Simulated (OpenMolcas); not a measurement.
## Run report: Os²⁺, multiconfigurational calculation

System: Os²⁺.
Method: state-averaged SS-CASPT2, IPEA shift 0.3, real shift 0.4 hartree, closed shells 5s 5p correlated, active space 6 electrons in the shell 5d, basis ANO-R1, X2C scalar Hamiltonian, spin-orbit coupling by RASSI with atomic mean-field integrals (OpenMolcas).

The input:
```
&GATEWAY
Coord
1

Os 0.0 0.0 0.0
Basis=ANO-R1
Group=XYZ
NoMove
AngMom=0.0 0.0 0.0
AMFI
&SEWARD
&RASSCF
FileOrb=start.orb
Symmetry=1
Spin=5
nActEl=6 0 0
Inactive=15 19
Ras2=5 0
CIRoot=5 5 1
SDav=5
CIMx=300
Iter=120 100
PrWF=0.3
OrbListing=Nothing
MaxOrb=0
Atom
>>> COPY $Project.JobIph JOB001
&RASSCF
FileOrb=start.orb
Symmetry=1
Spin=3
nActEl=6 0 0
Inactive=15 19
Ras2=5 0
CIRoot=45 45 1
SDav=45
CIMx=300
Iter=120 100
PrWF=0.3
OrbListing=Nothing
MaxOrb=0
Atom
CIOnly
>>> COPY $Project.JobIph JOB002
&RASSCF
FileOrb=start.orb
Symmetry=1
Spin=1
nActEl=6 0 0
Inactive=15 19
Ras2=5 0
CIRoot=50 50 1
SDav=50
CIMx=300
Iter=120 100
PrWF=0.3
OrbListing=Nothing
MaxOrb=0
Atom
CIOnly
>>> COPY $Project.JobIph JOB003
&RASSI
NrOfJobIphs=3 5 45 49
1 2 3 4 5
1 2 3 4 5 6 7 8 9 10 11 12 13 14 15 16 17 18 19 20 21 22 23 24 25 26 27
28 29 30 31 32 33 34 35 36 37 38 39 40 41 42 43 44 45
1 2 3 4 5 6 7 8 9 10 11 12 13 14 15 16 17 18 19 20 21 22 23 24 25 26 27
28 29 30 31 32 33 34 35 36 37 38 39 40 41 42 43 44 45 46 47 48 49
IphNames
JOB001
JOB002
JOB003
EJob
SpinOrbit
DIPRint=1.0
SOCoupling=1000.0
Subsets=2
MEES
Property=10
'ANGMOM' 1 'ANGMOM' 2 'ANGMOM' 3 'MLTPL  1' 1 'MLTPL  1' 2 'MLTPL  1' 3
'AMFI' 1 'AMFI' 2 'AMFI' 3 'MLTPL  2' 6
SOProperty=3
'ANGMOM' 1 'ANGMOM' 2 'ANGMOM' 3
>>> COPY JOB001 $Project.JobIph
&CASPT2
Multistate=5 1 2 3 4 5
NoMult
Frozen=14 16
IPEA=0.3
Shift=0.4
MaxIter=60
WThr=0.0 0.3 0.05
PrWF=0.5
NoMix
>>> COPY JOB002 $Project.JobIph
&CASPT2
Multistate=45 1 2 3 4 5 6 7 8 9 10 11 12 13 14 15 16 17 18 19 20 21 22
23 24 25 26 27 28 29 30 31 32 33 34 35 36 37 38 39 40 41 42 43 44 45
NoMult
Frozen=14 16
IPEA=0.3
Shift=0.4
MaxIter=60
WThr=0.0 0.3 0.05
PrWF=0.5
NoMix
>>> COPY JOB003 $Project.JobIph
&CASPT2
Multistate=49 1 2 3 4 5 6 7 8 9 10 11 12 13 14 15 16 17 18 19 20 21 22
23 24 25 26 27 28 29 30 31 32 33 34 35 36 37 38 39 40 41 42 43 44 45 46
47 48 49
NoMult
Frozen=14 16
IPEA=0.3
Shift=0.4
MaxIter=60
WThr=0.0 0.3 0.05
PrWF=0.5
NoMix
```

The file start.orb holds starting orbitals from an earlier step. A driver script formed the levels outside the program, from RASSI's spin-orbit matrix and the CASPT2 energies (for multi-state variants, the effective Hamiltonian), averaged over the components of each term or state. The log and the time are those of the CASPT2 step.

Launched with:
```bash
OMP_NUM_THREADS=1 MOLCAS_MEM=2252 MOLCAS_PROJECT=a pymolcas a.inp > a.log  # once for each step of the input, in one work folder
```

Output (extracts):
```
--- CASPT2 ---
Orbital specifications:
      -----------------------

      Symmetry species                           1   2
                                                ag  au
      Frozen orbitals                           14  16
      Inactive orbitals                          1   3
      Active orbitals                            5   0
      Secondary orbitals                         7  10
      Deleted orbitals                           0   0
      Number of basis functions                 27  29
Type of calculation                        SS-CASPT2
      Fock operator                              state-specific
      IPEA shift                                 0.30
      Real shift                                 0.40
      Imaginary shift                            0.00
      The input orbitals will be transformed to quasi-canonical
Reference energy:      -17249.3769908789
      E2 (Non-variational):      -0.2001253580
      Shift correction:          -0.0178074648
      E2 (Variational):          -0.2179328228
      Total energy:          -17249.5949237017
      Residual norm:              0.0000000747
      Reference weight:           0.95738
      Contributions to the CASPT2 correlation energy
      Active & Virtual Only:         -0.0682771762
      One Inactive Excited:          -0.0909160922
      Two Inactive Excited:          -0.0409320895
Reference energy:      -17249.3769908789
      E2 (Non-variational):      -0.2000312150
      Shift correction:          -0.0177339908
      E2 (Variational):          -0.2177652058
      Total energy:          -17249.5947560847
      Residual norm:              0.0000000629
      Reference weight:           0.95755
      Contributions to the CASPT2 correlation energy
      Active & Virtual Only:         -0.0681814475
      One Inactive Excited:          -0.0909175878
      Two Inactive Excited:          -0.0409321797
::    CASPT2 Root  1     Total energy: -17249.59492370
::    CASPT2 Root  2     Total energy: -17249.59475608
::    CASPT2 Root  3     Total energy: -17249.59476117
::    CASPT2 Root  4     Total energy: -17249.59486114
::    CASPT2 Root  5     Total energy: -17249.59481786
--- CASPT2 ---
Orbital specifications:
      -----------------------

      Symmetry species                           1   2
                                                ag  au
      Frozen orbitals                           14  16
      Inactive orbitals                          1   3
      Active orbitals                            5   0
      Secondary orbitals                         7  10
      Deleted orbitals                           0   0
      Number of basis functions                 27  29
Type of calculation                        SS-CASPT2
      Fock operator                              state-specific
      IPEA shift                                 0.30
      Real shift                                 0.40
      Imaginary shift                            0.00
      The input orbitals will be transformed to quasi-canonical
Reference energy:      -17249.3050551652
      E2 (Non-variational):      -0.2014082155
      Shift correction:          -0.0177434947
      E2 (Variational):          -0.2191517103
      Total energy:          -17249.5242068754
      Residual norm:              0.0000000255
      Reference weight:           0.95753
      Contributions to the CASPT2 correlation energy
      Active & Virtual Only:         -0.0670341812
      One Inactive Excited:          -0.0959779506
      Two Inactive Excited:          -0.0383960837
Reference energy:      -17249.3050551652
      E2 (Non-variational):      -0.2015603396
      Shift correction:          -0.0178047638
      E2 (Variational):          -0.2193651034
      Total energy:          -17249.5244202685
      Residual norm:              0.0000000294
      Reference weight:           0.95738
      Contributions to the CASPT2 correlation energy
      Active & Virtual Only:         -0.0671553466
      One Inactive Excited:          -0.0959900974
      Two Inactive Excited:          -0.0384148955
::    CASPT2 Root  1     Total energy: -17249.52420688
::    CASPT2 Root  2     Total energy: -17249.52442027
::    CASPT2 Root  3     Total energy: -17249.52424141
::    CASPT2 Root  4     Total energy: -17249.52423602
::    CASPT2 Root  5     Total energy: -17249.52421352
::    CASPT2 Root  6     Total energy: -17249.52465958
::    CASPT2 Root  7     Total energy: -17249.52425537
::    CASPT2 Root  8     Total energy: -17249.52430507
::    CASPT2 Root  9     Total energy: -17249.52427343
::    CASPT2 Root 10     Total energy: -17249.52427019
::    CASPT2 Root 11     Total energy: -17249.52440794
::    CASPT2 Root 12     Total energy: -17249.52486453
::    CASPT2 Root 13     Total energy: -17249.52486513
::    CASPT2 Root 14     Total energy: -17249.52485726
::    CASPT2 Root 15     Total energy: -17249.51989824
::    CASPT2 Root 16     Total energy: -17249.51978905
::    CASPT2 Root 17     Total energy: -17249.51981220
::    CASPT2 Root 18     Total energy: -17249.51971662
::    CASPT2 Root 19     Total energy: -17249.51962021
::    CASPT2 Root 20     Total energy: -17249.52000893
::    CASPT2 Root 21     Total energy: -17249.51979718
::    CASPT2 Root 22     Total energy: -17249.51120867
::    CASPT2 Root 23     Total energy: -17249.51119964
::    CASPT2 Root 24     Total energy: -17249.51096861
::    CASPT2 Root 25     Total energy: -17249.51116861
::    CASPT2 Root 26     Total energy: -17249.51107644
::    CASPT2 Root 27     Total energy: -17249.51097726
::    CASPT2 Root 28     Total energy: -17249.51093161
::    CASPT2 Root 29     Total energy: -17249.51103629
::    CASPT2 Root 30     Total energy: -17249.51147398
--- CASPT2 ---
Orbital specifications:
      -----------------------

      Symmetry species                           1   2
                                                ag  au
      Frozen orbitals                           14  16
      Inactive orbitals                          1   3
      Active orbitals                            5   0
      Secondary orbitals                         7  10
      Deleted orbitals                           0   0
      Number of basis functions                 27  29
Type of calculation                        SS-CASPT2
      Fock operator                              state-specific
      IPEA shift                                 0.30
      Real shift                                 0.40
      Imaginary shift                            0.00
      The input orbitals will be transformed to quasi-canonical
Reference energy:      -17249.2690873083
      E2 (Non-variational):      -0.2031086704
      Shift correction:          -0.0180481823
      E2 (Variational):          -0.2211568527
      Total energy:          -17249.4902441609
      Residual norm:              0.0000000561
      Reference weight:           0.95683
      Contributions to the CASPT2 correlation energy
      Active & Virtual Only:         -0.0670151077
      One Inactive Excited:          -0.0988841349
      Two Inactive Excited:          -0.0372094277
Reference energy:      -17249.2690873083
      E2 (Non-variational):      -0.2028337590
      Shift correction:          -0.0179748445
      E2 (Variational):          -0.2208086035
      Total energy:          -17249.4898959117
      Residual norm:              0.0000000360
      Reference weight:           0.95700
      Contributions to the CASPT2 correlation energy
      Active & Virtual Only:         -0.0669812460
      One Inactive Excited:          -0.0986322326
      Two Inactive Excited:          -0.0372202804
::    CASPT2 Root  1     Total energy: -17249.49024416
::    CASPT2 Root  2     Total energy: -17249.48989591
::    CASPT2 Root  3     Total energy: -17249.48993528
::    CASPT2 Root  4     Total energy: -17249.49014103
::    CASPT2 Root  5     Total energy: -17249.48989817
::    CASPT2 Root  6     Total energy: -17249.48988570
::    CASPT2 Root  7     Total energy: -17249.49010460
::    CASPT2 Root  8     Total energy: -17249.49005327
::    CASPT2 Root  9     Total energy: -17249.48987802
::    CASPT2 Root 10     Total energy: -17249.48988952
::    CASPT2 Root 11     Total energy: -17249.49015202
::    CASPT2 Root 12     Total energy: -17249.48983811
::    CASPT2 Root 13     Total energy: -17249.48983324
::    CASPT2 Root 14     Total energy: -17249.49148898
::    CASPT2 Root 15     Total energy: -17249.49105954
::    CASPT2 Root 16     Total energy: -17249.49174138
::    CASPT2 Root 17     Total energy: -17249.49171302
::    CASPT2 Root 18     Total energy: -17249.49178984
::    CASPT2 Root 19     Total energy: -17249.49140411
::    CASPT2 Root 20     Total energy: -17249.49206781
::    CASPT2 Root 21     Total energy: -17249.49111885
::    CASPT2 Root 22     Total energy: -17249.49132504
::    CASPT2 Root 23     Total energy: -17249.48278539
::    CASPT2 Root 24     Total energy: -17249.46890383
::    CASPT2 Root 25     Total energy: -17249.46894946
::    CASPT2 Root 26     Total energy: -17249.46905534
::    CASPT2 Root 27     Total energy: -17249.46901939
::    CASPT2 Root 28     Total energy: -17249.46888975
::    CASPT2 Root 29     Total energy: -17249.45047548
::    CASPT2 Root 30     Total energy: -17249.45021095
```

Spin-orbit levels, grouped by J and assigned (the lowest 15):

| Configuration | Level | E (cm⁻¹) | LS purity (%) | Landé g |
| --- | --- | --- | --- | --- |
| 5d⁶ | ⁵D₄ | 0 | 86 | 1.463 |
| 5d⁶ | ⁵D₃ | 4,794 | 94 | 1.479 |
| 5d⁶ | ⁵D₂ | 4,865 | 70 | 1.467 |
| 5d⁶ | ⁵D₁ | 7,310 | 85 | 1.479 |
| 5d⁶ | ⁵D₀ | 7,663 | 82 | – |
| 5d⁶ | J = 4 (even, mixed) | 14,450 | 25 | 1.061 |
| 5d⁶ | ³P₂ | 17,240 | 57 | 1.438 |
| 5d⁶ | J = 5 (even, mixed) | 17,970 | 52 | 1.113 |
| 5d⁶ | ³H₆ | 18,180 | 87 | 1.145 |
| 5d⁶ | ³F₃ | 20,470 | 58 | 1.005 |
| 5d⁶ | ³F₂ | 21,130 | 76 | 0.771 |
| 5d⁶ | ¹S₀ | 23,510 | 58 | – |
| 5d⁶ | ³H₄ | 23,690 | 56 | 1.005 |
| 5d⁶ | ³D₁ | 25,830 | 61 | 0.892 |
| 5d⁶ | J = 5 (even, mixed) | 26,510 | 52 | 1.121 |

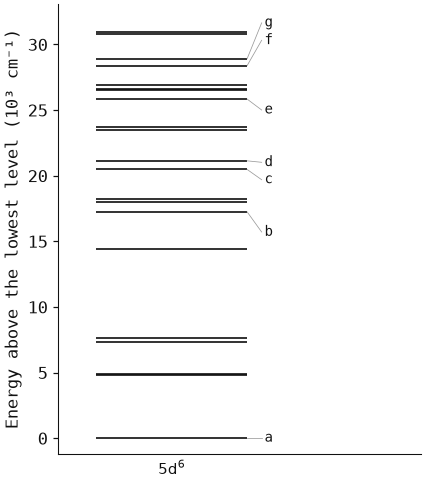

Fig. 1: The lowest computed levels of Os²⁺, 7 of them lettered. a: 5d⁶ ⁵D₄ at 0; b: 5d⁶ ³P₂ at 17,200 cm⁻¹; c: 5d⁶ ³F₃ at 20,500 cm⁻¹; d: 5d⁶ ³F₂ at 21,100 cm⁻¹; e: 5d⁶ ³D₁ at 25,800 cm⁻¹; f: 5d⁶ ³D₃ at 28,400 cm⁻¹; g: 5d⁶ ³G₃ at 28,900 cm⁻¹.

Results in brief:

| quantity | value |
| --- | --- |
| outcome | converged; degenerate states are split by up to 221 cm⁻¹ |
| lowest level | 5d⁶ ⁵D₄ |
| first excited level | 5d⁶ ⁵D₃, 4,794 cm⁻¹ |
| energy of the lowest spin-free term | −17249.59482 hartree |
| energy of the lowest spin-orbit level | −17249.62308 hartree |
| CASPT2 correlation energy | −0.2178 hartree |
| largest spread among components of a term | 221.3 cm⁻¹ |
| lowest reference weight | 0.947 |
| hardware | 1 thread of Arm Neoverse V1, 24 GiB of memory available, shared host |
| wall time | 8.3 s |

Notes:

The components of ¹G, which symmetry makes degenerate, are split by 221 cm⁻¹ in CASPT2, and those of 9 more by over 50 cm⁻¹. This is an artefact; the levels of such states rest on averages and are uncertain by about as much. Caveats: only configurations of the active space are included.
